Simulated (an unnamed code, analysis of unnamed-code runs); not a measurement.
# Migration in MgIn2S4 (Fd-3m): V_S hop (3.6 Å), charge +2, part 2 of 4

Wanted: path and barrier of a jump of S in MgIn2S4 (Fd-3m) at charge +2. The case: V_S hop (3.6 Å), in a cell of 112 host atoms with 1 S taken out.

unnamed code; plane-wave PAW DFT, PBEsol; nudged elastic band between two relaxed defect structures at fixed charge in a uniform background.

So far: Set-up; Relaxation of the start point, charge +2.

### 3. Relaxation of the end point, charge +2

Level of this step: plane-wave PAW DFT, PBEsol; relaxation of all atoms of a defect supercell at fixed charge in a uniform background (unnamed code).

The end point is relaxed in the same cell and settings, so that the two energies compare. Atoms more than 3.2 Å from the middle of the hop start where the first relaxation left them, the nearer ones on or close to their ideal places, with small random displacements.

Input file qp2_c112k1s.end/input.yaml:

```yaml
crystal:
  lattice:
    - [0.0, 10.75817517, 10.75817517]
    - [10.75817517, 0.0, 10.75817517]
    - [10.75817517, 10.75817517, 0.0]
  atoms:
    - { symbol: Mg, position: [0.2445466, 0.2446905, 0.24472209] }
    - { symbol: Mg, position: [0.33154088, 0.33170387, 0.33172136] }
[... 20 atom lines left out ...]
    - { symbol: S, position: [0.44115354, 0.44115354, 0.67653937] }
[... 12 atom lines left out ...]
    - { symbol: S, position: [0.45101717, 0.68122334, 0.1874686] }
[... 4 atom lines left out ...]
    - { symbol: S, position: [0.44115354, 0.67653937, 0.44115354] }
[... 5 atom lines left out ...]
    - { symbol: In, position: [0.29976909, 0.57691999, 0.57687659] }
[... 8 atom lines left out ...]
    - { symbol: Mg, position: [0.74756015, 0.25097701, 0.25098527] }
    - { symbol: Mg, position: [0.87453856, 0.3746441, 0.37464071] }
[... 4 atom lines left out ...]
    - { symbol: S, position: [0.441058, 0.441058, 0.441058] }
[... 4 atom lines left out ...]
    - { symbol: S, position: [0.68105209, 0.45118408, 0.18743265] }
    - { symbol: S, position: [0.68106268, 0.1874665, 0.45117954] }
[... 5 atom lines left out ...]
    - { symbol: In, position: [0.5625, 0.3125, 0.5625] }
[... 12 atom lines left out ...]
    - { symbol: In, position: [0.5625, 0.5625, 0.3125] }
[... 12 atom lines left out ...]
    - { symbol: In, position: [0.56323766, 0.5634321, 0.56339984] }
[... 10 atom lines left out ...]
    - { symbol: S, position: [0.94229614, 0.67649434, 0.94249533] }
total_charge: 2
basis:
  ecutwfc: 420
  xc_grid: 2
hamiltonian:
  xc: pbesol
kpoints:
  mp_grid: { grid: [1, 1, 1], shift: [0.25, 0.25, 0.25] }
scf:
  occupations: { method: fixed }
  max_iter: 100
output:
  forces: true
relax:
  f_tol: 0.02
  max_steps: 70
  random_displacement: { amplitude: 0.01, seed: 6863 }
```

Launch:

```console
> dft run input.yaml --threads 32 --pin off --max-ram 84787MiB --backend cuda --events-out ev --progress --plain --runs-dir out --max-vram 78GiB
```

Numbers of over 12 decimals in the logs are rounded to 6 here.

Log:

```text
[...]
Crystal: 111 atoms, lattice volume = 2490.267 Å³
Basis set: ecut = 420 eV, 48767 PW (Γ), exchange–correlation on 216×216×216 points (8 copies of the dense FFT grid, shifted against one another)
Bands: 587, of which v1, the nominal top of the filled ones, is band 476 counted from 1 (475 counted from 0)
Symmetry: 1 space group operations
k-points: 1
[...]
SCF iter   1: F=—  HF=-263257.759307 eV  |F-HF|=—  |Δ(HF+E_count)|=         —  Δρ=4.94e-3  dr2=1.78e0  ethr=1.77e-3  ⟨swp⟩=5.0  Hψ=1652  notcnv=0  defer=109
[...]
SCF iter   2: F=—  HF=-263257.337809 eV  |F-HF|=—  |Δ(HF+E_count)|=   4.21e-1  Δρ=2.00e-3  dr2=2.41e-1  ethr=1.87e-4  ⟨swp⟩=2.0  Hψ=827  notcnv=0  defer=109
[...]
SCF iter   8: F=-263257.277556 eV  HF=-263257.277555 eV  |F-HF|=2.47e-7  |Δ(HF+E_count)|=   1.05e-5  Δρ=5.84e-6  dr2=1.48e-6  ethr=1.05e-9  ⟨swp⟩=4.0  Hψ=1718  notcnv=0
[...]
- { symbol: S, position: [0.679754, 0.451353, 0.187623] }
[...]
- { symbol: Mg, position: [0.750190, 0.250979, 0.747858] }
    - { symbol: Mg, position: [0.875835, 0.374319, 0.874678] }
    - { symbol: In, position: [0.561078, 0.060483, 0.562609] }
    - { symbol: In, position: [0.560914, 0.060236, 0.815530] }
    - { symbol: In, position: [0.545680, 0.299908, 0.577524] }
    - { symbol: In, position: [0.809812, 0.061257, 0.564317] }
[...]
- { symbol: Mg, position: [0.750190, 0.747846, 0.250993] }
    - { symbol: Mg, position: [0.875839, 0.874665, 0.374329] }
[...]
- { symbol: Mg, position: [0.749349, 0.750117, 0.750132] }
    - { symbol: Mg, position: [0.875773, 0.874750, 0.874761] }
    - { symbol: In, position: [0.545629, 0.577048, 0.577058] }
    - { symbol: In, position: [0.561334, 0.562618, 0.815445] }
    - { symbol: In, position: [0.561331, 0.815430, 0.562641] }
    - { symbol: In, position: [0.810163, 0.564099, 0.564108] }
[...]
- { symbol: S, position: [0.941532, 0.940714, 0.940726] }
    - { symbol: S, position: [0.680508, 0.949369, 0.684789] }
    - { symbol: S, position: [0.680502, 0.684781, 0.949384] }
    - { symbol: S, position: [0.938508, 0.676719, 0.941933] }
[key lines of the parts left out:]
SCF converged after 4 iterations
```

Run time: 18 s. Hardware: 1 × NVIDIA GB200 with 32 threads of Arm Neoverse V2, shared host; peak memory 1.7 GiB.

Step by step:

| step | energy less that of the first step (eV) | largest force component (eV/Å) |
| --- | --- | --- |
| 1 | 0.0000 | 1.5688 |
| 2 | -1.3175 | 0.6947 |
| 3 | -1.6976 | 0.2736 |
| 4 | -1.8122 | 0.1803 |
| 5 | -1.8761 | 0.0836 |
| 6 | -1.9368 | 0.1391 |
| 7 | -2.0095 | 0.2198 |
| 8 | -2.1073 | 0.2904 |
| 9 | -2.2289 | 0.3365 |
| 10 | -2.3625 | 0.2999 |
| 11 | -2.4615 | 0.0990 |
| 12 | -2.5032 | 0.0588 |
| 13 | -2.5284 | 0.0546 |
| 14 | -2.5310 | 0.0772 |
| 15 | -2.5374 | 0.0137 |
| 16 | -2.5374 | 0.0137 |

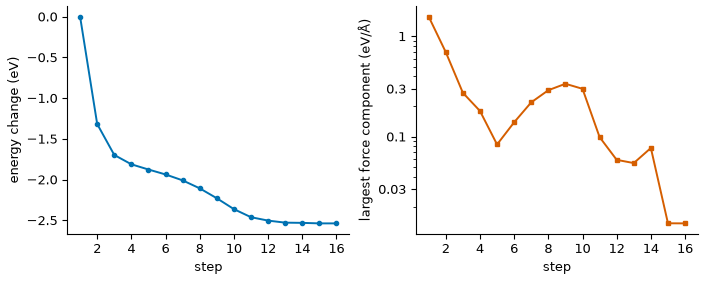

Energy and largest force along the relaxation.

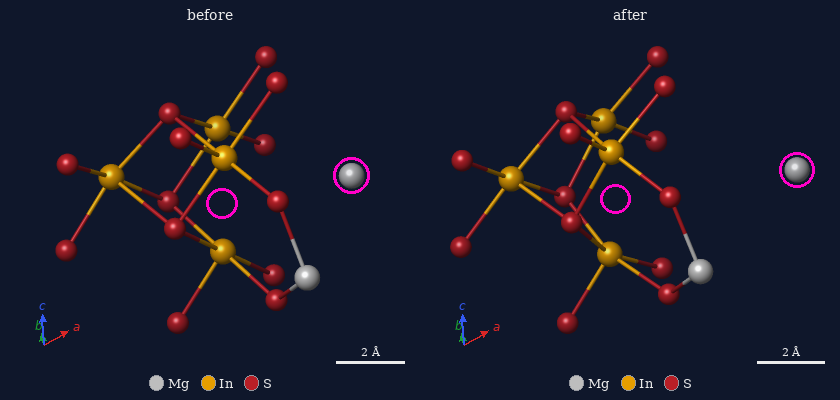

Before and after: the atoms that start within 5 Å of the centre. Mg57, which moves most, is ringed if it is among them. A ring with no atom in it marks the middle of the ideal hop. Bonds to atoms that aren't drawn are left out.

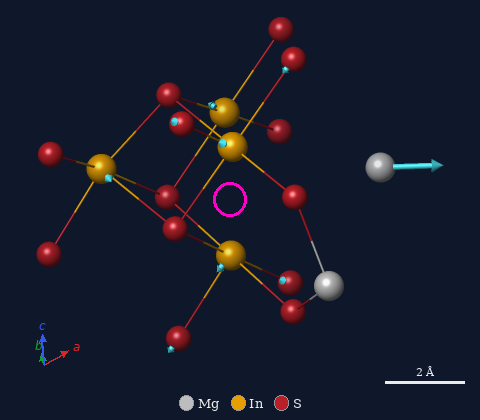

Displacements in the relaxation from the typed sites near the centre, scaled; the longest in the cell stands for 1.63 Å. A ring marks the middle of the ideal hop wherever no atom is near it. Bonds to atoms that aren't drawn are left out.

The atoms that moved most (Å, from the sites as typed, ahead of the random displacement):

| atom | dx | dy | dz | length |
| --- | --- | --- | --- | --- |
| Mg57 | -0.934 | 0.946 | 0.946 | 1.631 |
| Mg2 | 0.927 | 0.942 | 0.942 | 1.623 |
| Mg1 | 0.007 | 0.229 | 0.229 | 0.323 |
| In74 | 0.026 | -0.019 | -0.316 | 0.318 |
| In87 | 0.026 | -0.316 | -0.020 | 0.318 |
| In100 | 0.293 | -0.042 | -0.043 | 0.299 |
| In47 | -0.284 | -0.040 | -0.041 | 0.290 |
| S36 | -0.006 | -0.243 | -0.013 | 0.244 |

Neighbours of S62 at the end:

| atom | distance (Å) |
| --- | --- |
| Mg2 | 2.532 |
| In87 | 2.570 |
| In74 | 2.570 |
| In47 | 2.646 |
| S41 | 3.498 |
| S23 | 3.498 |
| S68 | 3.706 |
| S67 | 3.706 |

Numbers from this step:

```yaml
free_energy: -263259.8150 eV
r_m_s_move_of_the_farther_half_of_the_atoms: 0.05293 Å
largest_move_from_the_ideal_geometry_of_this_structure_a_common_shift_of_the_far_atoms_taken_out: 1.633 Å
```

The relaxation gained 2.537 eV and ended with a largest force component of 0.014 eV/Å. The end lies 0.003 eV below the start.

[end of part 2 of 4]

[Logs are printed without paths, hosts, clocks, repeated set-up lines and the standing remarks that a program may print on its own settings, such as how far it seeks lower states.]

[Hosts, paths, dates, database ids (printed as entryN), source tags and the programs' standing remarks are cut or masked in the printed files.]
